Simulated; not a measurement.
## Run report: TiO₂, single-point calculation

System: TiO₂ (C2/c, 6 atoms in the cell).
Method: DFT PBE, scalar-relativistic, plane waves, PAW; levels and slopes on a dense k mesh at the converged density, no spin polarisation.

The structure derives from a Materials Project entry. Figures and captions count atoms from 1; the log counts them from 0 in places.

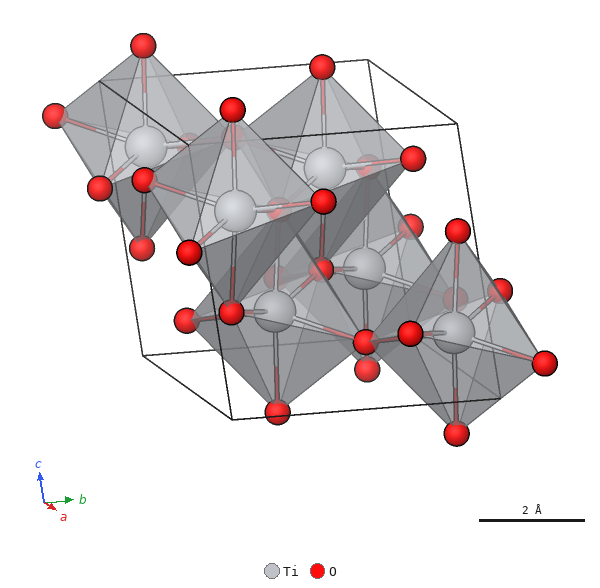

*The structure as given in the input (polyhedral view of the cell 2 times as large as that of the calculation, set on its symmetry axes, seen slightly off an axis; polyhedra are completed across the faces of the cell).*

**The input**
```yaml
crystal:
  lattice:
    - [2.706034, -2.706655, 0.0]
    - [2.706034, 2.706655, 0.0]
    - [-2.633531, 0.0, 4.796637]
  atoms:
    - { symbol: Ti, position: [0.13411, 0.86589, 0.25] }
    - { symbol: Ti, position: [0.86589, 0.13411, 0.75] }
    - { symbol: O, position: [0.331221, 0.088755, 0.667149] }
    - { symbol: O, position: [0.668779, 0.911245, 0.332851] }
    - { symbol: O, position: [0.911245, 0.668779, 0.832851] }
    - { symbol: O, position: [0.088755, 0.331221, 0.167149] }
basis:
  ecutwfc: 420
kpoints:
  mp_grid: { grid: [12, 12, 8] }
hamiltonian:
  xc: pbe
scf:
  occupations: { method: gaussian, width: 0.05 }
output:
  forces: true
  eigenvalues: true
  eigenstates:
    nscf_kmesh: { grid: [16, 16, 12] }
    top_band: c6
    de_dk: true
    localisation: true
  stress: true
checkpoint:
  write: ck
  compress: false
  write_wavefunctions: false
  write_every: 100000
```

Hardware: 2 threads of Intel Xeon (Granite Rapids), 32 GiB of memory available, shared host.

Command:
```bash
dft run input.yaml --threads 2 --pin off --max-ram 5120MiB --backend cpu --events-out ev --progress --plain --runs-dir out
```

**Output**
```
Engine: dft, x86_64-unknown-linux-gnu
Pseudopotentials: kind: paw
Pseudopotential: Ti, paw, valence charge 12, recommended cutoff 420 eV (normal), Ti.paw
Pseudopotential: O, paw, valence charge 6, recommended cutoff 420 eV (normal), O.paw
Functional definition: PBE
  parameter kappa = 0.804
  parameter beta = 0.06672455060314922
  exchange = pbe_x(kappa = kappa, mu = beta*pi^2/3)
  correlation = pbe_c(beta = beta)
Crystal: 6 atoms, lattice volume = 70.264 Å³
Basis set: ecut = 420 eV, 1363 PW (Γ), exchange–correlation on 54×54×80 points (8 copies of the dense FFT grid, shifted against one another)
Bands: 30, of which v1, the nominal top of the filled ones, is band 24 counted from 1 (23 counted from 0)
Symmetry: 4 space group operations
Space group: C2/c (ITA 15), of the structure as read, at distance tolerance 4.1e-5 Å
k-points: 320 of 1152
Non-local potential: Ti, projectors of the file, l = 0: 3, l = 1: 2, l = 2: 3, l = 3: 1
Non-local potential: O, projectors of the file, l = 0: 2, l = 1: 2, l = 2: 1
PAW form: soft (Blöchl's): semilocal exchange-correlation on the pseudo side does not see the compensation charge
PAW one-centre angular grid: Ti, 590 points (default); XC on 64 Gauss nodes
PAW one-centre angular grid: O, 110 points (default); XC on 64 Gauss nodes
Initial density: superposition of atomic densities (neutral atoms: chi_scale 0, normalization atom), corrected by the library's trained network
Initial wavefunctions: pseudopotential atomic-orbital guess
Functional: x = pbe(κ = 0.804, μ = 0.2195149727645171), c = pbe(β = 0.06672455060314922)
SCF iter   1: F=—  HF=-7277.485509 eV  |F-HF|=—  |Δ(HF+E_count)|=         —  Δρ=3.10e-3  dr2=2.04e-3  ethr=1.77e-3  ⟨swp⟩=4.5  Hψ=38900  notcnv=0
preconditioner: auto → Resta (q_TF=auto, 2.560 Å⁻¹)  ε∞=8.0  [insulator: Δε(μ)=2.047 eV  Ē_g=9.443 eV  σ=0.050 eV  W_gap=1.00  n_scr=18 (ndim 8)  ℏωp=25.1 eV  f_vac=0.106  D(μ)=0.00/eV (n_scr^D=0)  ε∞_Penn≈8.0]
SCF iter   2: F=—  HF=-7277.486749 eV  |F-HF|=—  |Δ(HF+E_count)|=   1.24e-3  Δρ=1.66e-3  dr2=5.97e-4  ethr=4.25e-6  ⟨swp⟩=2.1  Hψ=16080  notcnv=0  defer=1
SCF iter   3: F=—  HF=-7277.487313 eV  |F-HF|=—  |Δ(HF+E_count)|=   5.64e-4  Δρ=8.08e-4  dr2=3.05e-4  ethr=1.24e-6  ⟨swp⟩=2.0  Hψ=14149  notcnv=0  defer=1
SCF iter   4: F=—  HF=-7277.487392 eV  |F-HF|=—  |Δ(HF+E_count)|=   7.96e-5  Δρ=1.37e-4  dr2=9.92e-6  ethr=6.35e-7  ⟨swp⟩=2.0  Hψ=12465  notcnv=0  defer=1
SCF iter   5: F=—  HF=-7277.487364 eV  |F-HF|=—  |Δ(HF+E_count)|=   2.82e-5  Δρ=4.22e-5  dr2=9.18e-7  ethr=2.07e-8  ⟨swp⟩=2.3  Hψ=15323  notcnv=0  defer=1
SCF iter   6: F=—  HF=-7277.487365 eV  |F-HF|=—  |Δ(HF+E_count)|=   6.35e-7  Δρ=1.21e-5  dr2=7.33e-8  ethr=1.91e-9  ⟨swp⟩=2.5  Hψ=15128  notcnv=0  defer=1
SCF iter   7: F=—  HF=-7277.487365 eV  |F-HF|=—  |Δ(HF+E_count)|=   2.02e-7  Δρ=2.90e-6  dr2=4.03e-9  ethr=1.53e-10  ⟨swp⟩=2.0  Hψ=13671  notcnv=0  defer=1
SCF iter   8: F=—  HF=-7277.487365 eV  |F-HF|=—  |Δ(HF+E_count)|=   1.01e-8  Δρ=7.08e-7  dr2=3.52e-10  ethr=8.39e-12  ⟨swp⟩=2.3  Hψ=16118  notcnv=0  defer=1
SCF iter   9: F=-7277.487365 eV  HF=-7277.487365 eV  |F-HF|=1.09e-11  |Δ(HF+E_count)|=  3.30e-10  Δρ=1.05e-7  dr2=7.89e-12  ethr=1.00e-12  ⟨swp⟩=7.9  Hψ=49985  notcnv=0
SCF 1 converged in 9 iterations: F = -7277.487365 eV  dr2 = 7.89e-12
  greatest PAW one-centre occupation: 0.999 electrons in one spin orbital (limit 2), on the Ti atom at site 1 (counted from 0), in its partial waves of l = 0
```

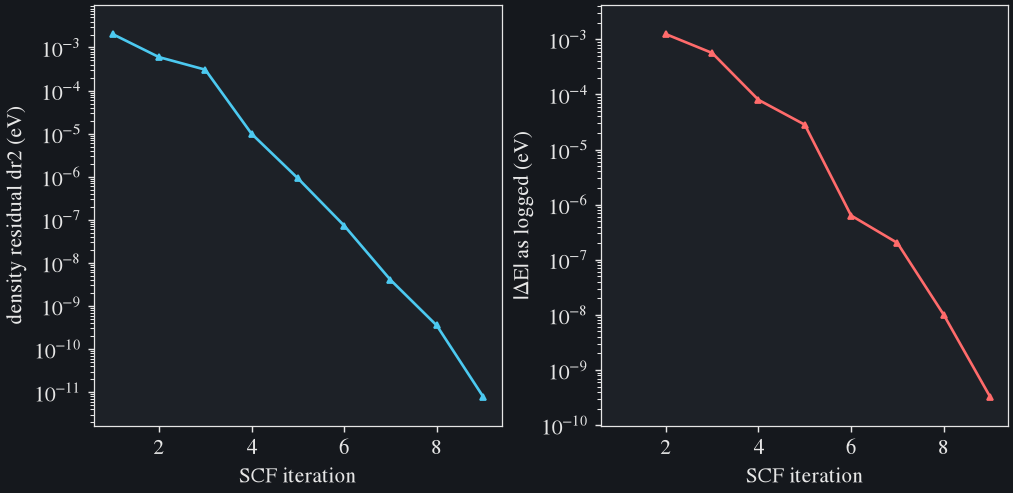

*Convergence of the self-consistent field: density residual dr2 and size of the energy change against the SCF iteration.*

The residual falls at every step.

```
NSCF: frozen V_eff on 826 k-points
SCF converged after 9 iterations
Free energy (F): -7277.487365 eV
Harris-Foulkes:  -7277.487365 eV  (|F-HF|=1.09e-11)
Internal energy: -7277.487365 eV  (E = F + TS)
E sigma→0 (E₀):  -7277.487365 eV
Fermi energy:    7.968307 eV
--- Per-component energies (eV) ---
  E_band       = -474.229916
  E_kinetic    = 1243.573448
  E_local      = -3611.699980  (includes V_loc(G=0)·N_el)
  E_nonlocal   = 196.292856
  E_hartree    = 1397.738035
  E_xc         = -491.808576
  E_vxc        = -622.724045  (∫ρ·V_xc dr)
  E_paw        = -2721.519642  (= ΣΔE_a)
  E_vpaw       = -475.158357  (= ΣTr[D̂ρ^β])
  E_aug_tail   = 0.010158  (compensation charges beyond the density's cutoff)
  E_ewald      = -3290.073663
  E_smearing   = -0.000000  (= −TS)
  E_closure    = -0.000000  (closes the sum)
  Σ components = -7277.487365   (vs F -7277.487365, Δ=0.00e0)
--- Forces (eV/Å), atoms counted from 1 ---
  atom   1  Ti     0.00000000     0.05085776     0.00000000
  atom   2  Ti     0.00000000    -0.05085776     0.00000000
  atom   3  O      0.00949328    -0.03527506    -0.12281924
  atom   4  O     -0.00949328     0.03527506     0.12281924
  atom   5  O     -0.00949328    -0.03527506     0.12281924
  atom   6  O      0.00949328     0.03527506    -0.12281924
  max |Σ_I F_I| component: 2.78e-17 eV/Å
--- Stress (GPa, compression-positive) ---
       -1.834038       0.000000      -0.274572
        0.000000      -1.868588       0.000000
       -0.274572       0.000000      -1.283470
  P = ⅓ Tr σ = -1.6620 GPa (-16.620 kbar)
--- Band table (eV; the first three rows and the last of 320) ---
  k-point 0: bands = ["-49.5259", "-49.4726", "-25.9601", "-25.7463", "-25.7458", "-25.6846", "-25.6824", "-25.6049", "-10.6054", "-9.6203", "-9.5037", "-9.1724", "3.1140", "3.2049", "3.2187", "3.5943", "4.9065", "4.9254", "4.9633", "6.1270", "6.1584", "6.1990", "6.4775", "6.4830", "8.9885", "9.6976", "10.7318", "10.7415", "10.7815", "10.7929"]
  k-point 1: bands = ["-49.5239", "-49.4746", "-25.9471", "-25.7500", "-25.7498", "-25.6809", "-25.6786", "-25.6185", "-10.5628", "-9.6220", "-9.5293", "-9.1940", "3.1547", "3.2169", "3.2364", "3.5139", "4.9215", "4.9316", "5.0915", "6.0250", "6.0491", "6.0889", "6.5654", "6.5692", "9.0137", "9.6686", "10.6618", "10.6744", "10.8543", "10.8622"]
  k-point 2: bands = ["-49.5181", "-49.4804", "-25.9098", "-25.7579", "-25.7578", "-25.6758", "-25.6707", "-25.6547", "-10.4418", "-9.6885", "-9.5402", "-9.2531", "3.2258", "3.2469", "3.2984", "3.3883", "4.9393", "4.9476", "5.3493", "5.8287", "5.8711", "5.8877", "6.6860", "6.6884", "9.0861", "9.5871", "10.5966", "10.6084", "10.9286", "10.9342"]
  k-point 319: bands = ["-49.4959", "-49.4959", "-25.9212", "-25.9212", "-25.7863", "-25.7863", "-25.6375", "-25.6375", "-9.3146", "-9.3146", "-9.0081", "-9.0081", "2.5894", "2.5894", "2.8128", "2.8128", "3.2668", "3.2668", "4.3563", "4.3563", "4.9190", "4.9190", "6.8930", "6.8930", "10.1657", "10.1657", "10.6150", "10.6150", "11.6268", "11.6268"]
--- Fermi surface from the table of eigenstates not read: on its mesh, or on one of the eight of every second point, the electrons fill whole bands (an insulator's do; a metal wants a denser output.eigenstates.nscf_kmesh) ---
```

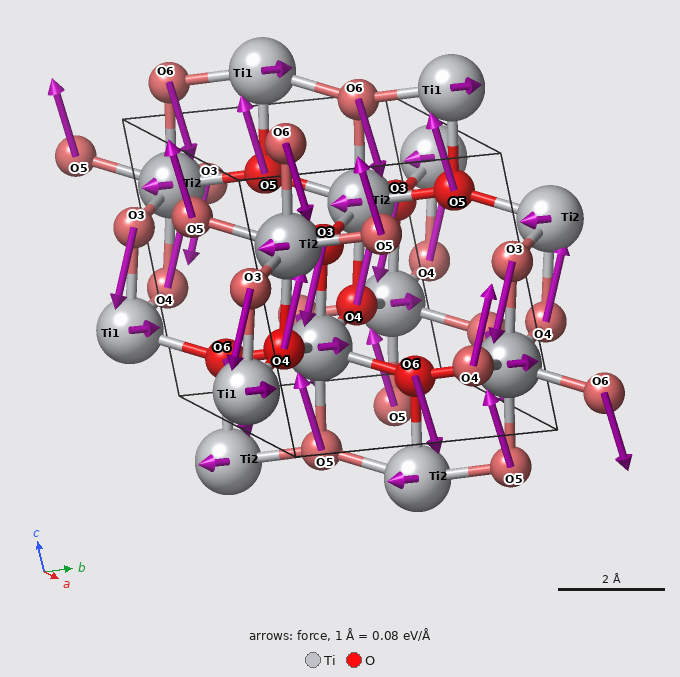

*Forces on the atoms as pink arrows (ball-and-stick view of the cell 2 times as large as that of the calculation, set on its symmetry axes, seen slightly off an axis; neighbours outside the cell are drawn fainter; atoms are numbered from 1 in the order of the input).*

The largest act on all 4 O atoms (0.13 eV/Å); Ti1, Ti2 (0.05 eV/Å). The geometry is not a stationary point of this energy.

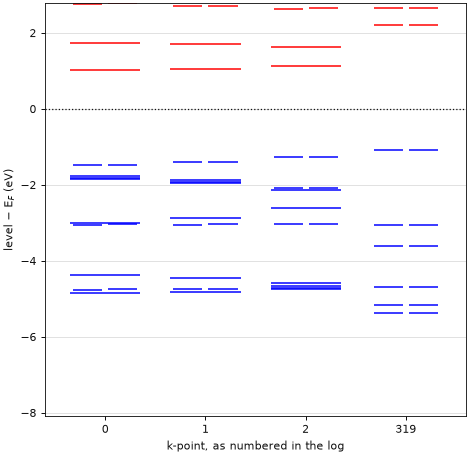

*Kohn–Sham levels near the Fermi level (dotted) at the few k-points that the log prints; levels within 0.02 eV of each other stand side by side.*

Among these points the highest filled and lowest empty levels are 2.10 eV apart; the gap on the full mesh, 2.04 eV, has an edge at a point that isn't printed.

**Key numbers**

| quantity | value |
| --- | --- |
| outcome | converged |
| space group (tolerance 0.01 Å) | C2/c (15) |
| electrons treated | 48 |
| free energy | −7277.4874 eV |
| Fermi energy | 7.968 eV |
| gap on the k-point mesh | 2.04 eV |
| pressure | −1.66 GPa |
| largest force (length of the vector) | 0.128 eV/Å |
| wall time | 30 s (CPU time 58 s) |
| peak memory | 1.1 GiB |
